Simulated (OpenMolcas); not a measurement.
# Run report: Ni³⁺, multiconfigurational calculation

System: Ni³⁺, among 4 point charges of −1.5 e at 1.85 Å, tetrahedron (Td), whose field is part of the energies.
Method: state-averaged SS-CASPT2, IPEA shift 0.25, imaginary shift 0.1 hartree, closed shells 3s 3p correlated, active space 7 electrons in the shell 3d, basis ANO-RCC-VDZP, DKH2 scalar Hamiltonian, spin-orbit coupling by RASSI with atomic mean-field integrals (OpenMolcas).

### Summary

```tsv
quantity	value
outcome	converged
energy of the lowest spin-free term	−1522.47975 hartree
energy of the lowest spin-orbit level	−1522.48250 hartree
CASPT2 correlation energy	−0.3674 hartree
largest spread among components of a term	144.9 cm⁻¹
lowest reference weight	0.946
hardware	1 thread of Arm Neoverse V2, 24 GiB of memory available, shared host
wall time	3.7 s
```

### Notes

The components of ²T1, which symmetry makes degenerate, are split by 145 cm⁻¹ in CASPT2, and those of 6 more by over 50 cm⁻¹. This is an artefact; the levels of such states rest on averages and are uncertain by about as much. To bear in mind: point charges lack covalency, field too small at true ligand charges.

### Input file
```
&GATEWAY
Coord
1

Ni 0.0 0.0 0.0
Basis=ANO-RCC-VDZP
Group=NoSym
NoMove
AngMom=0.0 0.0 0.0
AMFI
XField
4 Angstrom 0
1.068098 1.068098 1.068098 -1.500000
1.068098 -1.068098 -1.068098 -1.500000
-1.068098 1.068098 -1.068098 -1.500000
-1.068098 -1.068098 1.068098 -1.500000
&SEWARD
&RASSCF
FileOrb=start.orb
Symmetry=1
Spin=4
nActEl=7 0 0
Inactive=9
Ras2=5
CIRoot=10 10 1
SDav=10
CIMx=300
Iter=120 100
PrWF=0.3
OrbListing=Nothing
MaxOrb=0
>>> COPY $Project.JobIph JOB001
&RASSCF
FileOrb=start.orb
Symmetry=1
Spin=2
nActEl=7 0 0
Inactive=9
Ras2=5
CIRoot=40 40 1
SDav=40
CIMx=300
Iter=120 100
PrWF=0.3
OrbListing=Nothing
MaxOrb=0
>>> COPY $Project.JobIph JOB002
&RASSI
NrOfJobIphs=2 10 40
1 2 3 4 5 6 7 8 9 10
1 2 3 4 5 6 7 8 9 10 11 12 13 14 15 16 17 18 19 20 21 22 23 24 25 26 27
28 29 30 31 32 33 34 35 36 37 38 39 40
IphNames
JOB001
JOB002
EJob
SpinOrbit
DIPRint=1.0
SOCoupling=1000.0
Subsets=2
Property=9
'ANGMOM' 1 'ANGMOM' 2 'ANGMOM' 3 'MLTPL  1' 1 'MLTPL  1' 2 'MLTPL  1' 3
'AMFI' 1 'AMFI' 2 'AMFI' 3
SOProperty=3
'ANGMOM' 1 'ANGMOM' 2 'ANGMOM' 3
>>> COPY JOB001 $Project.JobIph
&CASPT2
Multistate=10 1 2 3 4 5 6 7 8 9 10
NoMult
Frozen=5
IPEA=0.25
Imaginary=0.1
MaxIter=60
WThr=0.0 0.3 0.05
PrWF=0.5
NoMix
>>> COPY JOB002 $Project.JobIph
&CASPT2
Multistate=40 1 2 3 4 5 6 7 8 9 10 11 12 13 14 15 16 17 18 19 20 21 22
23 24 25 26 27 28 29 30 31 32 33 34 35 36 37 38 39 40
NoMult
Frozen=5
IPEA=0.25
Imaginary=0.1
MaxIter=60
WThr=0.0 0.3 0.05
PrWF=0.5
NoMix
```

The file start.orb holds starting orbitals from an earlier step. A driver script formed the levels outside the program, from RASSI's spin-orbit matrix and the CASPT2 energies (for multi-state variants, the effective Hamiltonian), averaged over the components of each term or state. The log and the time are those of the CASPT2 step.

Run as:
```bash
OMP_NUM_THREADS=1 MOLCAS_MEM=1689 MOLCAS_PROJECT=a pymolcas a.inp > a.log  # once for each step of the input, in one work folder
```

### The program's output (extracts)
```
--- CASPT2 ---
Orbital specifications:
      -----------------------

      Symmetry species                           1
                                                 a
      Frozen orbitals                            5
      Inactive orbitals                          4
      Active orbitals                            5
      Secondary orbitals                        20
      Deleted orbitals                           0
      Number of basis functions                 34
Type of calculation                        SS-CASPT2
      Fock operator                              state-specific
      IPEA shift                                 0.25
      Real shift                                 0.00
      Imaginary shift                            0.10
      The input orbitals will be transformed to quasi-canonical
Reference energy:       -1522.1123465677
      E2 (Non-variational):      -0.3673178115
      Shift correction:          -0.0000818182
      E2 (Variational):          -0.3673996297
      Total energy:           -1522.4797461974
      Residual norm:              0.0000007491
      Reference weight:           0.95257
      Contributions to the CASPT2 correlation energy
      Active & Virtual Only:         -0.1462962382
      One Inactive Excited:          -0.1643660058
      Two Inactive Excited:          -0.0566555675
Reference energy:       -1522.1061044179
      E2 (Non-variational):      -0.3669541595
      Shift correction:          -0.0000816407
      E2 (Variational):          -0.3670358002
      Total energy:           -1522.4731402181
      Residual norm:              0.0000007390
      Reference weight:           0.95260
      Contributions to the CASPT2 correlation energy
      Active & Virtual Only:         -0.1460494802
      One Inactive Excited:          -0.1641937435
      Two Inactive Excited:          -0.0567109357
::    CASPT2 Root  1     Total energy:  -1522.47974620
::    CASPT2 Root  2     Total energy:  -1522.47314022
::    CASPT2 Root  3     Total energy:  -1522.47371421
::    CASPT2 Root  4     Total energy:  -1522.47332196
::    CASPT2 Root  5     Total energy:  -1522.46948806
::    CASPT2 Root  6     Total energy:  -1522.46933162
::    CASPT2 Root  7     Total energy:  -1522.46928657
::    CASPT2 Root  8     Total energy:  -1522.39017514
::    CASPT2 Root  9     Total energy:  -1522.39017843
::    CASPT2 Root 10     Total energy:  -1522.39015746
--- CASPT2 ---
Orbital specifications:
      -----------------------

      Symmetry species                           1
                                                 a
      Frozen orbitals                            5
      Inactive orbitals                          4
      Active orbitals                            5
      Secondary orbitals                        20
      Deleted orbitals                           0
      Number of basis functions                 34
Type of calculation                        SS-CASPT2
      Fock operator                              state-specific
      IPEA shift                                 0.25
      Real shift                                 0.00
      Imaginary shift                            0.10
      The input orbitals will be transformed to quasi-canonical
Reference energy:       -1522.0094672048
      E2 (Non-variational):      -0.3777541518
      Shift correction:          -0.0000859052
      E2 (Variational):          -0.3778400571
      Total energy:           -1522.3873072619
      Residual norm:              0.0000002958
      Reference weight:           0.95048
      Contributions to the CASPT2 correlation energy
      Active & Virtual Only:         -0.1503292440
      One Inactive Excited:          -0.1689578760
      Two Inactive Excited:          -0.0584670318
Reference energy:       -1522.0094672048
      E2 (Non-variational):      -0.3776430004
      Shift correction:          -0.0000857854
      E2 (Variational):          -0.3777287858
      Total energy:           -1522.3871959906
      Residual norm:              0.0000002959
      Reference weight:           0.95051
      Contributions to the CASPT2 correlation energy
      Active & Virtual Only:         -0.1503015940
      One Inactive Excited:          -0.1688711216
      Two Inactive Excited:          -0.0584702848
::    CASPT2 Root  1     Total energy:  -1522.38730726
::    CASPT2 Root  2     Total energy:  -1522.38719599
::    CASPT2 Root  3     Total energy:  -1522.38703375
::    CASPT2 Root  4     Total energy:  -1522.38709619
::    CASPT2 Root  5     Total energy:  -1522.38700330
::    CASPT2 Root  6     Total energy:  -1522.38739499
::    CASPT2 Root  7     Total energy:  -1522.38517323
::    CASPT2 Root  8     Total energy:  -1522.38516890
::    CASPT2 Root  9     Total energy:  -1522.38518124
::    CASPT2 Root 10     Total energy:  -1522.36126487
::    CASPT2 Root 11     Total energy:  -1522.36159533
::    CASPT2 Root 12     Total energy:  -1522.36159321
::    CASPT2 Root 13     Total energy:  -1522.35445036
::    CASPT2 Root 14     Total energy:  -1522.35451327
::    CASPT2 Root 15     Total energy:  -1522.35454977
::    CASPT2 Root 16     Total energy:  -1522.35083301
::    CASPT2 Root 17     Total energy:  -1522.35113785
::    CASPT2 Root 18     Total energy:  -1522.35584067
::    CASPT2 Root 19     Total energy:  -1522.35650111
::    CASPT2 Root 20     Total energy:  -1522.35612609
::    CASPT2 Root 21     Total energy:  -1522.35331022
::    CASPT2 Root 22     Total energy:  -1522.35328243
::    CASPT2 Root 23     Total energy:  -1522.35337216
::    CASPT2 Root 24     Total energy:  -1522.35139903
::    CASPT2 Root 25     Total energy:  -1522.35130682
::    CASPT2 Root 26     Total energy:  -1522.35147182
::    CASPT2 Root 27     Total energy:  -1522.34783736
::    CASPT2 Root 28     Total energy:  -1522.34759347
::    CASPT2 Root 29     Total energy:  -1522.27392059
::    CASPT2 Root 30     Total energy:  -1522.27268565
```

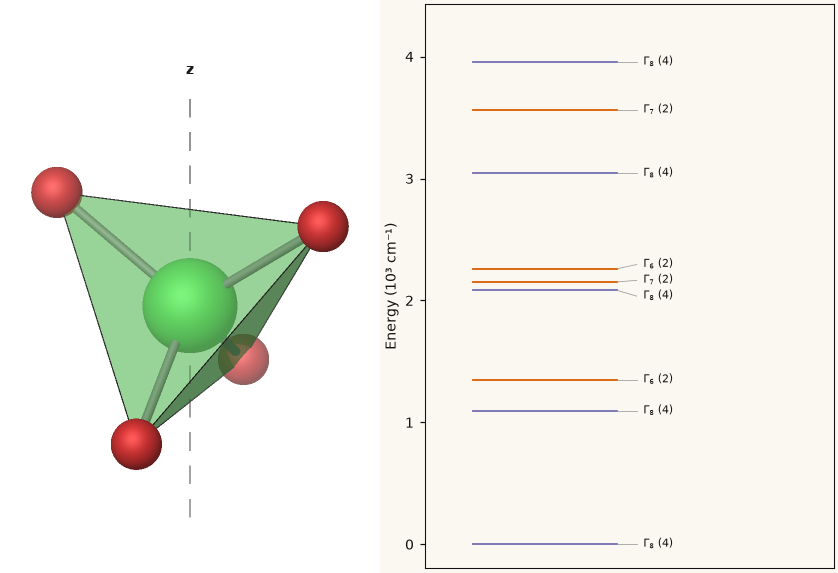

*Ni³⁺ (3d⁷) among 4 point charges of −1.5 e at 1.85 Å, arranged as: tetrahedron (Td), with its levels. Labels give the representation in O, Td, D4 or D3 as the site allows (double group for half-integer spin) where it could be assigned and, in brackets, the degeneracy; spin-free states, where drawn, share the zero of the spin-orbit levels.*

The ground level is Γ₈, 4-fold degenerate, 100 % from states of spin multiplicity 4. The next level lies at 1,090 cm⁻¹ (Γ₈).
